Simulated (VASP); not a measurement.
# Band structure of SnO

Romarchite (SnO), tetragonal, space group P4/nmm (No. 129); a = 3.849 Å and c = 4.905 Å. The bands below were computed with PBEsol in VASP (8 × 8 × 6 k-points). Zero is the top of the valence band.

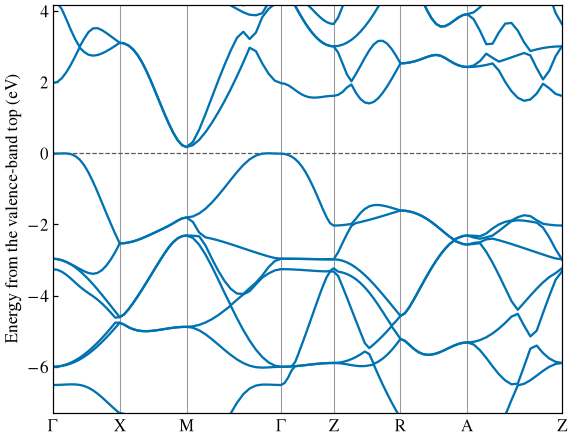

On the lines shown, the highest filled state is between Γ and M (about 13 % of the way from Γ), the lowest empty one at M. The gap between them is 0.17 eV and indirect; the smallest vertical gap is 1.94 eV, between Γ and Z (about 27 % of the way from Γ). Another maximum, between Γ and X (about 13 % of the way from Γ), lies only 4 meV lower. No spin–orbit coupling is included, which for Sn changes the bands noticeably.

Run time: 59 s on 4 MPI ranks of AMD EPYC 9R14 (Zen 4), shared host (VASP, SCF and bands, PBEsol, SnO, 4 atoms, k-mesh 8×8×6, cutoff 520 eV).
